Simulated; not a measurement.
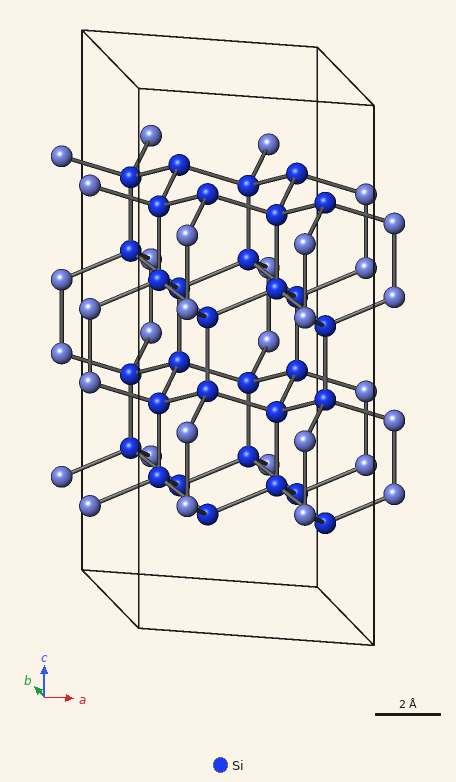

Figure 1. The input geometry (ball-and-stick view of the 2 × 2 repeat of the cell, with the vacuum cut short, seen slightly off an axis; neighbours outside the cell are drawn fainter). An atom can appear more than once, as a periodic image.

Geometry relaxation, with input and output: Si (part 1 of 2)

The run: geometry relaxation of Si (slab, 8 atoms in the cell). Method and program: DFT LDA, scalar-relativistic, plane waves, PAW, PAW set soft_1, no spin polarisation.

The structure derives from a Materials Project entry. The input holds or restrains some coordinates. Forces given for the steps count only the free coordinates.

### The input
```yaml
crystal:
  lattice:
    - [3.801685131, 0.0, 0.0]
    - [-1.9008425655, 3.2923559006, 0.0]
    - [0.0, 0.0, 24.2258696468]
  atoms:
    - { symbol: Si, position: [0.6666666667, 0.3333333333, 0.2889473155] }
    - { symbol: Si, position: [0.3333333333, 0.6666666667, 0.3216738518] }
    - { symbol: Si, position: [0.3333333333, 0.6666666667, 0.4187402597] }
    - { symbol: Si, position: [0.6666666667, 0.3333333333, 0.4514667961] }
    - { symbol: Si, position: [0.6666666667, 0.3333333333, 0.5485332039] }
    - { symbol: Si, position: [0.3333333333, 0.6666666667, 0.5812597403] }
    - { symbol: Si, position: [0.3333333333, 0.6666666667, 0.6783261482] }
    - { symbol: Si, position: [0.6666666667, 0.3333333333, 0.7110526845] }
basis:
  ecutwfc: 420
kpoints:
  mp_grid: { grid: [9, 9, 1] }
hamiltonian:
  xc: lda
  pseudopotentials: { kind: paw, paw: { folder: soft_1 } }
scf:
  occupations: { method: gaussian, width: 0.05 }
output:
  forces: true
  eigenvalues: true
relax:
  adjacent_minimum: "off"
  f_tol: 0.03
  max_steps: 50
  constraints: [{ sites: [0, 1, 2, 3] }]
efield:
  axis: 3
  dipole_correction: true
  ramp_width: 0.04
```

Machine: 1 thread of Intel Xeon @ 2.50GHz (Skylake/Cascade Lake), 32 GiB of memory available, shared host.

Run as:
```bash
dft run input.yaml --threads 1 --pin off --max-ram 3072MiB --backend cpu --events-out ev --progress --plain --runs-dir out
```

### Output
```
Warning: [file] the record states the generating functional pbe (its physics header spells it `PBE`), which answers neither for hamiltonian.xc's functional nor for the lda family's — results may be inconsistent (PPs are generated against a specific XC)
Engine: dft, x86_64-unknown-linux-gnu
Pseudopotentials: kind: paw
Pseudopotential: Si, paw, valence charge 4, recommended cutoff 420 eV (normal), [file]
Functional definition: SPW92
  exchange = slater_x
  correlation = pw_c
Crystal: 8 atoms, lattice volume = 303.223 Å³
Basis set: ecut = 420 eV, 5925 PW (Γ)
Bands: 24, of which v1, the nominal top of the filled ones, is band 16 counted from 1 (15 counted from 0)
Symmetry: 6 space group operations
k-points: 12 of 81 (time reversal used)
Non-local potential: Si, projectors of the file, l = 0: 2, l = 1: 2, l = 2: 1
PAW form: soft (Blöchl's): semilocal exchange-correlation on the pseudo side does not see the compensation charge
PAW frozen core: Si, regenerated for the run's functional, and the local potential with it (the file was generated under x = pbe(κ = 0.804, μ = 0.2195149727645171), c = pbe(β = 0.06672455060314922))
PAW one-centre angular grid: Si, 110 points (default); XC on 64 Gauss nodes
Initial density: superposition of atomic densities (neutral atoms: chi_scale 0, normalization atom)
Initial wavefunctions: pseudopotential atomic-orbital guess
Functional: x = slater, c = lda
SCF iter   1: F=—  HF=-4867.505472 eV  |F-HF|=—  |Δ(HF+E_count)|=         —  Δρ=3.26e-2  dr2=4.40e0  ethr=3.10e-3  p=0.000 e·Å  D=7.56e-14 V/Å  ΔV_dip=-0.00 eV  dr2_dipole=2.08e-6  V_vac-E_F(+/−)=6.58/6.58 eV  ⟨swp⟩=10.1  Hψ=2231  notcnv=0  defer=1
efield: sawtooth ramp at fractional position 0.9800 (placed from the atoms, in the widest stretch of the axis that holds none; the zero of the levels goes with the place), width 0.0400; the density the first Hamiltonian is built on has a dipole p = 0.000 e·Å; the dipole correction subtracts the counter field D = 7.56e-14 V/Å, which shifts the + side's vacuum level by -0.00 eV against the − side's; the planar-averaged density in the ramp window peaks in size at 5.6e-8 e/Å³
preconditioner: auto → LDOS  [insulator: Δε(μ)=0.111 eV  Ē_g=7.685 eV  σ=0.050 eV  W_gap=0.88  n_scr=14 (ndim 8)  ℏωp=12.1 eV  f_vac=0.397  D(μ)=1.80/eV (n_scr^D=6)  ε∞_Penn≈3.5  β→1.0]
SCF iter   2: F=—  HF=-4866.378672 eV  |F-HF|=—  |Δ(HF+E_count)|=    1.13e0  Δρ=9.16e-3  dr2=3.81e-1  ethr=3.10e-3  p=0.001 e·Å  D=4.54e-4 V/Å  ΔV_dip=-0.01 eV  dr2_dipole=2.48e-4  V_vac-E_F(+/−)=5.02/5.03 eV  ⟨swp⟩=3.2  Hψ=717  notcnv=0  defer=25
SCF iter   3: F=—  HF=-4866.290048 eV  |F-HF|=—  |Δ(HF+E_count)|=   8.86e-2  Δρ=2.60e-3  dr2=9.25e-2  ethr=1.19e-3  p=0.000 e·Å  D=2.22e-4 V/Å  ΔV_dip=-0.01 eV  dr2_dipole=4.28e-5  V_vac-E_F(+/−)=5.29/5.29 eV  ⟨swp⟩=3.1  Hψ=609  notcnv=0  defer=26
SCF iter   4: F=—  HF=-4866.271189 eV  |F-HF|=—  |Δ(HF+E_count)|=   1.89e-2  Δρ=8.72e-4  dr2=1.21e-2  ethr=2.89e-4  p=0.000 e·Å  D=7.00e-5 V/Å  ΔV_dip=-0.00 eV  dr2_dipole=3.30e-5  V_vac-E_F(+/−)=5.11/5.12 eV  ⟨swp⟩=3.3  Hψ=531  notcnv=0  defer=24
SCF iter   5: F=—  HF=-4866.269089 eV  |F-HF|=—  |Δ(HF+E_count)|=   2.10e-3  Δρ=2.42e-4  dr2=8.67e-4  ethr=3.79e-5  p=0.000 e·Å  D=8.73e-5 V/Å  ΔV_dip=-0.00 eV  dr2_dipole=1.15e-4  V_vac-E_F(+/−)=5.01/5.01 eV  ⟨swp⟩=2.8  Hψ=460  notcnv=0  defer=24
SCF iter   6: F=—  HF=-4866.268945 eV  |F-HF|=—  |Δ(HF+E_count)|=   1.43e-4  Δρ=8.59e-5  dr2=6.40e-5  ethr=2.71e-6  p=-0.000 e·Å  D=-5.53e-6 V/Å  ΔV_dip=0.00 eV  dr2_dipole=1.60e-5  V_vac-E_F(+/−)=4.98/4.98 eV  ⟨swp⟩=2.3  Hψ=461  notcnv=0  defer=24
SCF iter   7: F=-4866.268936 eV  HF=-4866.268947 eV  |F-HF|=1.07e-5  |Δ(HF+E_count)|=   1.45e-6  Δρ=3.24e-5  dr2=1.35e-5  ethr=7.03e-8  p=0.000 e·Å  D=1.90e-5 V/Å  ΔV_dip=-0.00 eV  dr2_dipole=3.47e-6  V_vac-E_F(+/−)=4.98/4.98 eV  ⟨swp⟩=15.9  Hψ=2111  notcnv=0
SCF 1 converged in 7 iterations: F = -4866.268936 eV  dr2 = 1.35e-5
  greatest PAW one-centre occupation: 0.662 electrons in one spin orbital (limit 2), on the Si atom at site 7 (counted from 0), in its partial waves of l = 0
relax step   1: F+E_penalty+E_count = -4866.26893602 eV  Δ(F+E_penalty+E_count) = +0.000e0 eV  max|allowed force component| = 7.411e-1 eV/Å  Δτ_max = 0.0000 Å  (7 SCF iters, dr2 threshold 2.25e-5 eV, accepted)
Initial density: handed on by an earlier stage of this run
Initial wavefunctions: those handed on with the density
iter 1 solved again at ethr=2.42e-3 eV; its pass at ethr=3.10e-3 eV (dr2=7.76e-1 eV) is discarded
SCF iter   1: F=—  HF=-4866.311687 eV  |F-HF|=—  |Δ(HF+E_count)|=         —  Δρ=2.72e-3  dr2=7.00e-1  ethr=2.42e-3  p=0.000 e·Å  D=1.90e-5 V/Å  ΔV_dip=-0.00 eV  dr2_dipole=6.39e-1  V_vac-E_F(+/−)=4.93/4.93 eV  ⟨swp⟩=1.1  Hψ=1045  notcnv=0  defer=24
efield: sawtooth ramp at fractional position 0.9800 (handed on by an earlier solve), width 0.0400; the density the first Hamiltonian is built on has a dipole p = 0.000 e·Å; the dipole correction subtracts the counter field D = 1.90e-5 V/Å, which shifts the + side's vacuum level by -0.00 eV against the − side's; the planar-averaged density in the ramp window peaks in size at 5.6e-7 e/Å³
preconditioner: auto → LDOS  [insulator: Δε(μ)=0.136 eV  Ē_g=7.490 eV  σ=0.050 eV  W_gap=0.91  n_scr=14 (ndim 8)  ℏωp=12.1 eV  f_vac=0.412  D(μ)=2.90/eV (n_scr^D=10)  ε∞_Penn≈3.6  β→1.0]
SCF iter   2: F=—  HF=-4866.317741 eV  |F-HF|=—  |Δ(HF+E_count)|=   6.05e-3  Δρ=3.29e-3  dr2=1.30e0  ethr=2.19e-3  p=0.016 e·Å  D=9.60e-3 V/Å  ΔV_dip=-0.23 eV  dr2_dipole=1.16e0  V_vac-E_F(+/−)=4.80/5.04 eV  ⟨swp⟩=1.0  Hψ=264  notcnv=0  defer=24
SCF iter   3: F=—  HF=-4866.303007 eV  |F-HF|=—  |Δ(HF+E_count)|=   1.47e-2  Δρ=1.92e-4  dr2=2.41e-4  ethr=2.19e-3  p=0.007 e·Å  D=4.06e-3 V/Å  ΔV_dip=-0.10 eV  dr2_dipole=7.19e-5  V_vac-E_F(+/−)=4.89/4.98 eV  ⟨swp⟩=1.1  Hψ=265  notcnv=0  defer=24
SCF iter   4: F=—  HF=-4866.302984 eV  |F-HF|=—  |Δ(HF+E_count)|=   2.38e-5  Δρ=5.54e-5  dr2=3.04e-5  ethr=1.07e-7  p=0.007 e·Å  D=3.91e-3 V/Å  ΔV_dip=-0.09 eV  dr2_dipole=2.40e-6  V_vac-E_F(+/−)=4.89/4.99 eV  ⟨swp⟩=14.3  Hψ=2167  notcnv=0
SCF iter   5: F=-4866.302975 eV  HF=-4866.302982 eV  |F-HF|=7.72e-6  |Δ(HF+E_count)|=   1.32e-6  Δρ=2.09e-5  dr2=6.26e-6  ethr=9.49e-8  p=0.006 e·Å  D=3.85e-3 V/Å  ΔV_dip=-0.09 eV  dr2_dipole=2.66e-6  V_vac-E_F(+/−)=4.89/4.99 eV  ⟨swp⟩=6.0  Hψ=1261  notcnv=0
SCF 2 converged in 5 iterations: F = -4866.302975 eV  dr2 = 6.26e-6
  greatest PAW one-centre occupation: 0.662 electrons in one spin orbital (limit 2), on the Si atom at site 0 (counted from 0), in its partial waves of l = 0
relax step   2: F+E_penalty+E_count = -4866.30297466 eV  Δ(F+E_penalty+E_count) = -3.404e-2 eV  max|allowed force component| = 3.254e-1 eV/Å  Δτ_max = 0.0793 Å  (5 SCF iters, dr2 threshold 3.43e-5 eV, accepted)
iter 1 solved again at ethr=4.42e-4 eV; its pass at ethr=3.10e-3 eV (dr2=1.41e-1 eV) is discarded
SCF iter   1: F=—  HF=-4866.310448 eV  |F-HF|=—  |Δ(HF+E_count)|=         —  Δρ=1.24e-3  dr2=1.29e-1  ethr=4.42e-4  p=0.006 e·Å  D=3.85e-3 V/Å  ΔV_dip=-0.09 eV  dr2_dipole=1.10e-1  V_vac-E_F(+/−)=4.88/4.97 eV  ⟨swp⟩=1.0  Hψ=930  notcnv=0  defer=24
efield: sawtooth ramp at fractional position 0.9800 (handed on by an earlier solve), width 0.0400; the density the first Hamiltonian is built on has a dipole p = 0.006 e·Å; the dipole correction subtracts the counter field D = 3.85e-3 V/Å, which shifts the + side's vacuum level by -0.09 eV against the − side's; the planar-averaged density in the ramp window peaks in size at 6.5e-7 e/Å³
preconditioner: auto → LDOS  [insulator: Δε(μ)=0.115 eV  Ē_g=7.491 eV  σ=0.050 eV  W_gap=0.85  n_scr=14 (ndim 8)  ℏωp=12.1 eV  f_vac=0.412  D(μ)=2.95/eV (n_scr^D=10)  ε∞_Penn≈3.6  β→1.0]
SCF iter   2: F=—  HF=-4866.311220 eV  |F-HF|=—  |Δ(HF+E_count)|=   7.72e-4  Δρ=1.46e-3  dr2=2.39e-1  ethr=4.04e-4  p=0.013 e·Å  D=7.74e-3 V/Å  ΔV_dip=-0.19 eV  dr2_dipole=2.09e-1  V_vac-E_F(+/−)=4.83/5.02 eV  ⟨swp⟩=1.0  Hψ=264  notcnv=0  defer=24
SCF iter   3: F=—  HF=-4866.308584 eV  |F-HF|=—  |Δ(HF+E_count)|=   2.64e-3  Δρ=9.81e-5  dr2=4.21e-4  ethr=4.04e-4  p=0.009 e·Å  D=5.32e-3 V/Å  ΔV_dip=-0.13 eV  dr2_dipole=3.33e-4  V_vac-E_F(+/−)=4.86/4.99 eV  ⟨swp⟩=1.0  Hψ=264  notcnv=0  defer=24
SCF iter   4: F=—  HF=-4866.308622 eV  |F-HF|=—  |Δ(HF+E_count)|=   3.81e-5  Δρ=2.54e-5  dr2=2.30e-5  ethr=1.32e-6  p=0.009 e·Å  D=5.44e-3 V/Å  ΔV_dip=-0.13 eV  dr2_dipole=1.85e-5  V_vac-E_F(+/−)=4.86/5.00 eV  ⟨swp⟩=2.1  Hψ=382  notcnv=0  defer=24
iter 5 did not close the SCF: its close was put off until two iterations running show no level that it waits for move by more than its bar (scf_convergence_deferred on its scf_iter line)
SCF iter   5: F=-4866.308618 eV  HF=-4866.308621 eV  |F-HF|=2.41e-6  |Δ(HF+E_count)|=   1.25e-6  Δρ=6.96e-6  dr2=1.63e-6  ethr=2.07e-8  p=0.009 e·Å  D=5.42e-3 V/Å  ΔV_dip=-0.13 eV  dr2_dipole=1.02e-6  V_vac-E_F(+/−)=4.86/5.00 eV  ⟨swp⟩=14.3  Hψ=1767  notcnv=0
SCF iter   6: F=-4866.308621 eV  HF=-4866.308621 eV  |F-HF|=5.99e-8  |Δ(HF+E_count)|=   4.91e-8  Δρ=2.24e-6  dr2=8.41e-8  ethr=5.09e-9  p=0.009 e·Å  D=5.41e-3 V/Å  ΔV_dip=-0.13 eV  dr2_dipole=1.62e-10  V_vac-E_F(+/−)=4.86/5.00 eV  ⟨swp⟩=2.8  Hψ=870  notcnv=0
SCF 3 converged in 6 iterations: F = -4866.308621 eV  dr2 = 8.41e-8
relax step   3: F+E_penalty+E_count = -4866.30862064 eV  Δ(F+E_penalty+E_count) = -5.646e-3 eV  max|allowed force component| = 2.836e-2 eV/Å  Δτ_max = 0.0304 Å  (6 SCF iters, dr2 threshold 6.62e-6 eV, accepted)
iter 1 solved again at ethr=2.67e-10 eV; its pass at ethr=3.10e-3 eV (dr2=8.54e-8 eV) is discarded
SCF iter   1: F=—  HF=-4866.308621 eV  |F-HF|=—  |Δ(HF+E_count)|=         —  Δρ=2.25e-6  dr2=8.50e-8  ethr=2.67e-10  p=0.009 e·Å  D=5.41e-3 V/Å  ΔV_dip=-0.13 eV  dr2_dipole=1.59e-10  V_vac-E_F(+/−)=4.86/5.00 eV  ⟨swp⟩=1.0  Hψ=864  notcnv=0
efield: sawtooth ramp at fractional position 0.9800 (handed on by an earlier solve), width 0.0400; the density the first Hamiltonian is built on has a dipole p = 0.009 e·Å; the dipole correction subtracts the counter field D = 5.41e-3 V/Å, which shifts the + side's vacuum level by -0.13 eV against the − side's; the planar-averaged density in the ramp window peaks in size at 5.6e-7 e/Å³
preconditioner: auto → LDOS  [insulator: Δε(μ)=0.114 eV  Ē_g=7.490 eV  σ=0.050 eV  W_gap=0.85  n_scr=14 (ndim 8)  ℏωp=12.1 eV  f_vac=0.412  D(μ)=3.02/eV (n_scr^D=10)  ε∞_Penn≈3.6  β→1.0]
SCF iter   2: F=-4866.308621 eV  HF=-4866.308621 eV  |F-HF|=5.65e-8  |Δ(HF+E_count)|=  3.38e-10  Δρ=1.79e-6  dr2=5.60e-8  ethr=2.66e-10  p=0.009 e·Å  D=5.41e-3 V/Å  ΔV_dip=-0.13 eV  dr2_dipole=9.79e-9  V_vac-E_F(+/−)=4.86/5.00 eV  ⟨swp⟩=5.1  Hψ=1071  notcnv=0
SCF 4 converged in 2 iterations: F = -4866.308621 eV  dr2 = 5.60e-8
relax step   4: F+E_penalty+E_count = -4866.30862065 eV  Δ(F+E_penalty+E_count) = -3.850e-9 eV  max|allowed force component| = 2.838e-2 eV/Å  Δτ_max = 0.0000 Å  (2 SCF iters, accepted)
```
